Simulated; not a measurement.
Mg6BeNb: single-point calculation

Mg6BeNb (P4/mmm, 8 atoms in the cell), computed with DFT, PBE, plane waves, PAW, no spin polarisation.

The structure was made by swapping elements on the sites of another compound; it need not be a known phase. Figures and captions count atoms from 1; the log counts them from 0 in places.

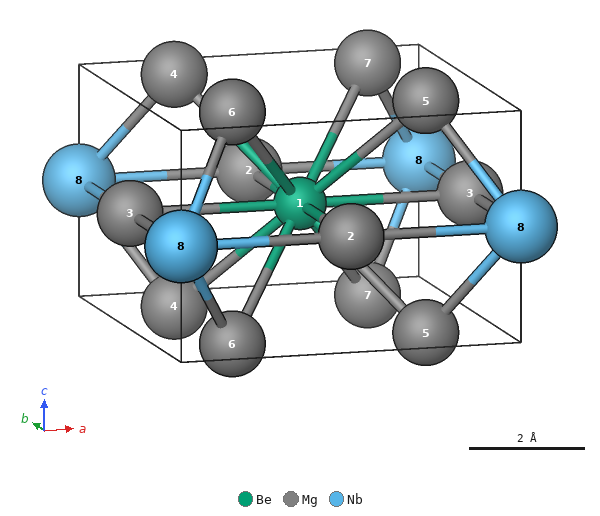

**Figure 1.** The structure (ball-and-stick view of the cell of the calculation, seen slightly off an axis; atoms are numbered from 1 in the order of the input).

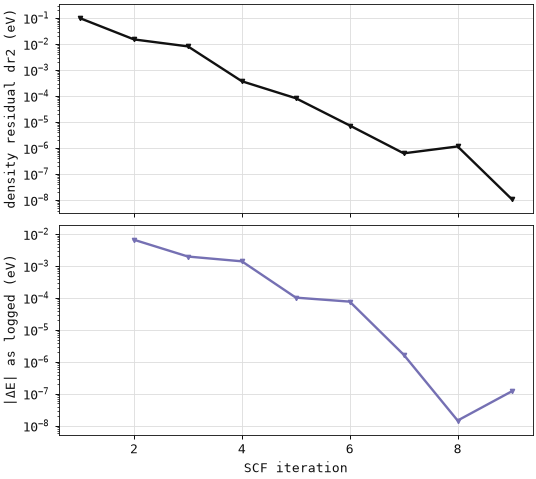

**Figure 2.** Convergence of the self-consistent field: density residual dr2 and size of the energy change against the SCF iteration. The residual falls almost steadily, with no more than small rises.

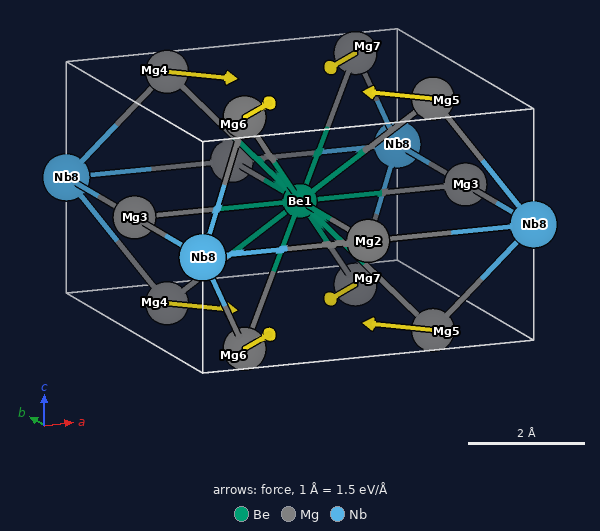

**Figure 3.** Forces on the atoms as yellow arrows (ball-and-stick view of the cell of the calculation, seen slightly off an axis; atoms are numbered from 1 in the order of the input). The largest act on Mg4, Mg5, Mg6, Mg7 (2.05 eV/Å). The geometry is not a stationary point of this energy.

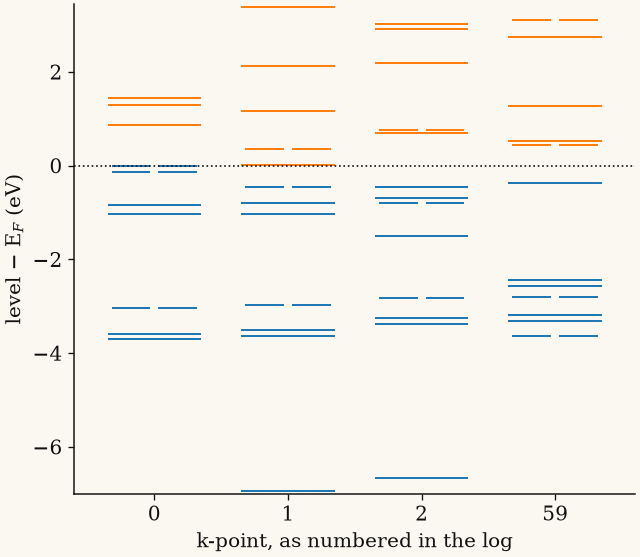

**Figure 4.** Kohn–Sham levels near the Fermi level (dotted) at the few k-points that the log prints; levels within 0.02 eV of each other stand side by side. The system is metallic on the full mesh.

These pictures come from the run below.

Input file
```yaml
crystal:
  lattice:
    - [6.1960262582, 0.0, 0.0]
    - [0.0, 6.1960262582, 0.0]
    - [0.0, 0.0, 4.1285216546]
  atoms:
    - { symbol: Be, position: [0.5, 0.5, 0.5] }
    - { symbol: Mg, position: [0.5, 0.0, 0.5] }
    - { symbol: Mg, position: [0.0, 0.5, 0.5] }
    - { symbol: Mg, position: [0.215452, 0.784548, 0.0] }
    - { symbol: Mg, position: [0.784548, 0.215452, 0.0] }
    - { symbol: Mg, position: [0.215452, 0.215452, 0.0] }
    - { symbol: Mg, position: [0.784548, 0.784548, 0.0] }
    - { symbol: Nb, position: [0.0, 0.0, 0.5] }
basis:
  ecutwfc: 420
kpoints:
  mp_grid: { grid: [6, 6, 10] }
hamiltonian:
  xc: pbe
scf:
  occupations: { method: gaussian, width: 0.1 }
  mixing: { algorithm: anderson, beta: 0.5 }
output:
  forces: true
  eigenvalues: true
  stress: true
```

Run as:
```bash
dft run input.yaml --threads 1 --pin off --max-ram 2560MiB --backend cpu --events-out ev --progress --plain --runs-dir out
```

What the program printed
```
Engine: dft, x86_64-unknown-linux-gnu
Pseudopotentials: kind: paw
Pseudopotential: Be, paw, valence charge 2, recommended cutoff 420 eV (normal), Be.paw
Pseudopotential: Mg, paw, valence charge 10, recommended cutoff 420 eV (normal), Mg.paw
Pseudopotential: Nb, paw, valence charge 13, recommended cutoff 420 eV (normal), Nb.paw
Functional definition: PBE
  parameter kappa = 0.804
  parameter beta = 0.06672455060314922
  exchange = pbe_x(kappa = kappa, mu = beta*pi^2/3)
  correlation = pbe_c(beta = beta)
Crystal: 8 atoms, lattice volume = 158.497 Å³
Basis set: ecut = 420 eV, 3113 PW (Γ), exchange–correlation on 90×90×60 points (8 copies of the dense FFT grid, shifted against one another)
Bands: 46, of which v1, the nominal top of the filled ones, is band 38 counted from 1 (37 counted from 0)
Symmetry: 16 space group operations
Space group: P4/mmm (ITA 123), of the structure as read, at distance tolerance 5.4e-5 Å
k-points: 60 of 360
Non-local potential: Be, projectors of the file, l = 0: 2, l = 1: 2, l = 2: 1
Non-local potential: Mg, projectors of the file, l = 0: 3, l = 1: 2, l = 2: 1
Non-local potential: Nb, projectors of the file, l = 0: 3, l = 1: 2, l = 2: 2, l = 3: 1
PAW form: soft (Blöchl's): semilocal exchange-correlation on the pseudo side does not see the compensation charge
PAW one-centre angular grid: Be, 110 points (default); XC on 64 Gauss nodes
PAW one-centre angular grid: Mg, 110 points (default); XC on 64 Gauss nodes
PAW one-centre angular grid: Nb, 590 points (default); XC on 64 Gauss nodes
Initial density: superposition of atomic densities (neutral atoms: chi_scale 0, normalization atom), corrected by the library's trained network
Initial wavefunctions: pseudopotential atomic-orbital guess
Functional: x = pbe(κ = 0.804, μ = 0.2195149727645171), c = pbe(β = 0.06672455060314922)
SCF iter   1: F=—  HF=-16184.130792 eV  |F-HF|=—  |Δ(HF+E_count)|=         —  Δρ=3.42e-3  dr2=9.88e-2  ethr=1.77e-3  ⟨swp⟩=8.0  Hψ=12484  notcnv=0
preconditioner: auto → Kerker (q_TF=auto, 2.408 Å⁻¹)  [metal: Δε(μ)=0.008 eV  Ē_g=4.576 eV  σ=0.100 eV  W_gap=0.04  n_scr=38 (ndim 8)  ℏωp=12.9 eV  f_vac=0.000  D(μ)=3.17/eV (n_scr^D=18)]
SCF iter   2: F=—  HF=-16184.124124 eV  |F-HF|=—  |Δ(HF+E_count)|=   6.67e-3  Δρ=2.01e-3  dr2=1.51e-2  ethr=1.32e-4  ⟨swp⟩=1.2  Hψ=3277  notcnv=0  κ⁻¹=1.0e0(r=1)
SCF iter   3: F=—  HF=-16184.122130 eV  |F-HF|=—  |Δ(HF+E_count)|=   1.99e-3  Δρ=1.15e-3  dr2=8.15e-3  ethr=2.01e-5  ⟨swp⟩=2.0  Hψ=2866  notcnv=0  κ⁻¹=6.1e-2(r=2)
SCF iter   4: F=—  HF=-16184.120717 eV  |F-HF|=—  |Δ(HF+E_count)|=   1.41e-3  Δρ=3.77e-4  dr2=3.72e-4  ethr=1.09e-5  ⟨swp⟩=2.0  Hψ=3117  notcnv=0  κ⁻¹=2.3e-4(r=3)
SCF iter   5: F=—  HF=-16184.120614 eV  |F-HF|=—  |Δ(HF+E_count)|=   1.03e-4  Δρ=1.38e-4  dr2=8.29e-5  ethr=4.96e-7  ⟨swp⟩=2.0  Hψ=3319  notcnv=0  κ⁻¹=3.6e-5(r=4)
SCF iter   6: F=—  HF=-16184.120537 eV  |F-HF|=—  |Δ(HF+E_count)|=   7.71e-5  Δρ=6.66e-5  dr2=7.41e-6  ethr=1.11e-7  ⟨swp⟩=2.0  Hψ=3116  notcnv=0  κ⁻¹=6.9e-6(r=5)
SCF iter   7: F=—  HF=-16184.120535 eV  |F-HF|=—  |Δ(HF+E_count)|=   1.68e-6  Δρ=1.92e-5  dr2=6.31e-7  ethr=9.89e-9  ⟨swp⟩=2.0  Hψ=4512  notcnv=0  κ⁻¹=1.6e-7(r=6)
SCF iter   8: F=—  HF=-16184.120535 eV  |F-HF|=—  |Δ(HF+E_count)|=   1.46e-8  Δρ=1.53e-5  dr2=1.16e-6  ethr=1.33e-10  ⟨swp⟩=10.2  Hψ=11745  notcnv=0  κ⁻¹=6.3e-8(r=7)
SCF iter   9: F=-16184.120535 eV  HF=-16184.120535 eV  |F-HF|=4.25e-9  |Δ(HF+E_count)|=   1.19e-7  Δρ=2.71e-6  dr2=1.11e-8  ethr=1.33e-10  ⟨swp⟩=3.0  Hψ=8907  notcnv=0
SCF 1 converged in 9 iterations: F = -16184.120535 eV  dr2 = 1.11e-8
  greatest PAW one-centre occupation: 1.000 electrons in one spin orbital (limit 2), on the Mg atom at site 6 (counted from 0), in its partial waves of l = 0
SCF converged after 9 iterations
Stability not checked: this state was not tested for a lower state beside it, because the mixer in use, unlike msr1, does not test its closes by its own steps (another_mixer; see scf.mixing.algorithm and scf.lower_state_search)
Free energy (F): -16184.120535 eV
Harris-Foulkes:  -16184.120535 eV  (|F-HF|=4.25e-9)
Internal energy: -16184.103424 eV  (E = F + TS)
E sigma→0 (E₀):  -16184.111979 eV
Entropy (-TS):   -0.017111 eV (-2.139 meV/atom)
Fermi energy:    7.163695 eV
--- Per-component energies (eV) ---
  E_band       = -2220.810223
  E_kinetic    = 864.186710
  E_local      = -11411.535665  (includes V_loc(G=0)·N_el)
  E_nonlocal   = 700.988275
  E_hartree    = 4175.414578
  E_xc         = -365.933062
  E_vxc        = -454.016866  (∫ρ·V_xc dr)
  E_paw        = -4884.891026  (= ΣΔE_a)
  E_vpaw       = -271.261160  (= ΣTr[D̂ρ^β])
  E_aug_tail   = -0.000010  (compensation charges beyond the density's cutoff)
  E_ewald      = -5262.333224
  E_smearing   = -0.017111  (= −TS)
  E_closure    = 0.000000  (closes the sum)
  Σ components = -16184.120535   (vs F -16184.120535, Δ=0.00e0)
--- Forces (eV/Å), atoms counted from 1 ---
  atom   1  Be    -0.00000000    -0.00000000     0.00000000
  atom   2  Mg     0.00000000    -0.00000000    -0.00000000
  atom   3  Mg     0.00000000    -0.00000000     0.00000000
  atom   4  Mg     1.45159982    -1.45159982     0.00000000
  atom   5  Mg    -1.45159982     1.45159982    -0.00000000
  atom   6  Mg     1.45159982     1.45159982    -0.00000000
  atom   7  Mg    -1.45159982    -1.45159982     0.00000000
  atom   8  Nb    -0.00000000    -0.00000000     0.00000000
  max |Σ_I F_I| component: 2.22e-16 eV/Å
--- Stress (GPa, compression-positive) ---
        3.662165       0.000000      -0.000000
        0.000000       3.662165      -0.000000
       -0.000000      -0.000000       6.431986
  P = ⅓ Tr σ = 4.5854 GPa (45.854 kbar)
--- Band table (eV; the first three rows and the last of 60) ---
  k-point 0: bands = ["-68.2745", "-68.2744", "-68.1888", "-68.1832", "-68.1832", "-68.1776", "-47.0614", "-35.0626", "-35.0602", "-35.0468", "-35.0468", "-34.9913", "-34.9894", "-34.9894", "-34.9790", "-34.9692", "-34.9692", "-34.9267", "-34.9237", "-34.9237", "-34.9144", "-34.9133", "-34.9094", "-34.9094", "-34.9030", "-23.2043", "-23.1987", "-23.1987", "0.1264", "3.4574", "3.5710", "4.1290", "4.1290", "6.1399", "6.3207", "7.0322", "7.0322", "7.1635", "7.1635", "8.0350", "8.4593", "8.6054", "10.9819", "11.2575", "11.5151", "11.8184"]
  k-point 1: bands = ["-68.2745", "-68.2744", "-68.1888", "-68.1832", "-68.1832", "-68.1776", "-47.0613", "-35.0624", "-35.0611", "-35.0468", "-35.0468", "-34.9906", "-34.9891", "-34.9891", "-34.9792", "-34.9698", "-34.9698", "-34.9267", "-34.9239", "-34.9239", "-34.9146", "-34.9133", "-34.9092", "-34.9092", "-34.9031", "-23.2069", "-23.1984", "-23.1984", "0.2209", "3.5382", "3.6661", "4.1818", "4.1818", "6.1393", "6.3635", "6.7080", "6.7080", "7.1710", "7.5144", "7.5144", "8.3311", "9.2897", "10.5439", "10.7560", "11.5231", "11.7883"]
  k-point 2: bands = ["-68.2745", "-68.2744", "-68.1888", "-68.1832", "-68.1832", "-68.1776", "-47.0611", "-35.0632", "-35.0621", "-35.0466", "-35.0466", "-34.9886", "-34.9881", "-34.9881", "-34.9796", "-34.9715", "-34.9715", "-34.9267", "-34.9241", "-34.9241", "-34.9149", "-34.9133", "-34.9086", "-34.9086", "-34.9033", "-23.2137", "-23.1977", "-23.1977", "0.5015", "3.7798", "3.9157", "4.3301", "4.3301", "5.6569", "6.3766", "6.3766", "6.4809", "6.7165", "7.8673", "7.9330", "7.9330", "9.3614", "10.0798", "10.1794", "10.6584", "10.6584"]
  k-point 59: bands = ["-68.2744", "-68.2744", "-68.1887", "-68.1832", "-68.1832", "-68.1778", "-47.0606", "-35.0638", "-35.0638", "-35.0471", "-35.0454", "-34.9881", "-34.9846", "-34.9791", "-34.9779", "-34.9754", "-34.9754", "-34.9294", "-34.9260", "-34.9260", "-34.9161", "-34.9106", "-34.9106", "-34.9102", "-34.9027", "-23.2314", "-23.1963", "-23.1963", "3.5305", "3.5305", "3.8566", "3.9655", "4.3613", "4.3613", "4.5938", "4.7262", "6.7883", "7.6003", "7.6003", "7.6975", "8.4278", "9.9055", "10.2680", "10.2680", "11.4206", "11.5022"]
```

Summary

```csv
quantity,value
outcome,converged
space group (tolerance 0.01 Å),P4/mmm (123)
electrons treated,75
free energy,−16184.1205 eV
Fermi energy,7.164 eV
gap on the k-point mesh,none (metallic)
pressure,4.59 GPa
largest force (length of the vector),2.053 eV/Å
hardware,"1 thread of an x86-64 CPU, shared host"
wall time,51 s
peak memory,0.59 GiB
```

Remarks

Settings chosen away from the usual ones: scf.mixing.algorithm set to anderson; scf.mixing.beta set to 0.5.
